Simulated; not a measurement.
A series of runs on LiTaO3 (R3c).

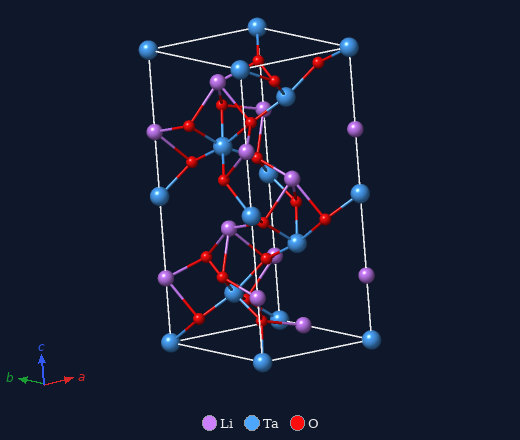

The structure (lithium purple, tantalum blue, oxygen red). Bonds to atoms that aren't drawn are left out. Some periodic images of atoms are drawn too.

```
Li Ta O
1.0
     2.57700    1.48783    4.59433
    -2.57700    1.48783    4.59433
     0.00000   -2.97566    4.59433
Li Ta O
2 2 6
Direct
  0.28080 0.28080 0.28080
  0.78080 0.78080 0.78080
  0.00090 0.00090 0.00090
  0.50090 0.50090 0.50090
  0.11927 0.36370 0.72643
  0.72643 0.11927 0.36370
  0.36370 0.72643 0.11927
  0.22643 0.86370 0.61927
  0.86370 0.61927 0.22643
  0.61927 0.22643 0.86370
```

The cell and positions come from the Crystallography Open Database and are kept as given unless a step says otherwise. Spin-orbit coupling is left out unless a run names it.

Gaps on one mesh (4×4×4 mesh, 440 empty bands, screening to 150 eV, PAW set soft_1 files) as the start is changed. Program: an electronic-structure code.

| run | exact-exchange fraction | start gap (eV) | G0W0 gap (eV) |
| --- | --- | --- | --- |
| PBE | 0 | 3.941 | 5.444 |
| PBE with 10 % screened exact exchange | 0.1 | 4.523 | 5.697 |
| PBE with 30 % screened exact exchange | 0.3 | 5.770 | 6.171 |
| PBE with 35 % screened exact exchange | 0.35 | 6.098 | 6.283 |
| PBE with 75 % screened exact exchange | 0.75 | 8.935 | 7.108 |

**Question.** Fit the last column against the exact-exchange fraction by a straight line and predict the withheld run, PBE with 20 % screened exact exchange (exact-exchange fraction = 0.2). How good is the prediction?

Least squares: the means are x = 0.3 and y = 6.141 eV; Σ(x − x̄)(y − ȳ) = 0.7398 and Σ(x − x̄)² = 0.335, so the slope is 2.208.

G0W0: 5.478 +2.2083 x eV, with an r.m.s. residual of 0.028 eV. It predicts 5.920 eV; the run gave 5.939 eV, a miss of +0.019 eV, 1 % of the range of the series. The prediction is good.

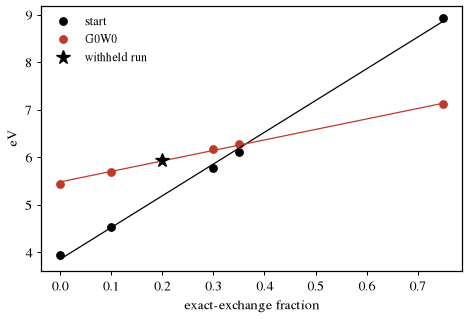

The fit and the withheld run.

The start's gap rises by 6.68 eV per unit and the G0W0 gap by 2.21 eV, 33 % of it: G0W0 removes part of the dependence on its start, not all.

Limits: not at the basis limit; no spin-orbit coupling.

Wall times in the study that this comes from, which may hold more runs than are used here (G0W0, LiTaO3, 10 atoms, k-mesh 4×4×4, cutoff 420 eV, 440 empty bands, screening cutoff 150 eV, contour deformation), all on 1 × NVIDIA H100 80GB HBM3 (shared by up to 6 runs) with 2 threads of AMD EPYC 7R13 (Zen 3), shared host:

| level | runs | wall time |
| --- | --- | --- |
| PBE | 1 | 43 s |
| screened hybrid | 5 | 94 s to 2 min each |

[Paths, hosts, dates, memory and timing lines, banners, echoed tables and standing remarks are left out of the program output.]

[Logs are printed without paths, hosts, clocks, repeated set-up lines and the standing remarks that a program may print on its own settings, such as how far it seeks lower states.]

[Runs of the session that timed out or met a known fault of the program may be left out.]

[Cells called generated may have been cut or substituted from an entry of the Crystallography Open Database or the Materials Project.]

[Hosts, paths, dates, database ids (printed as entryN), source tags and the programs' standing remarks are cut or masked in the printed files.]
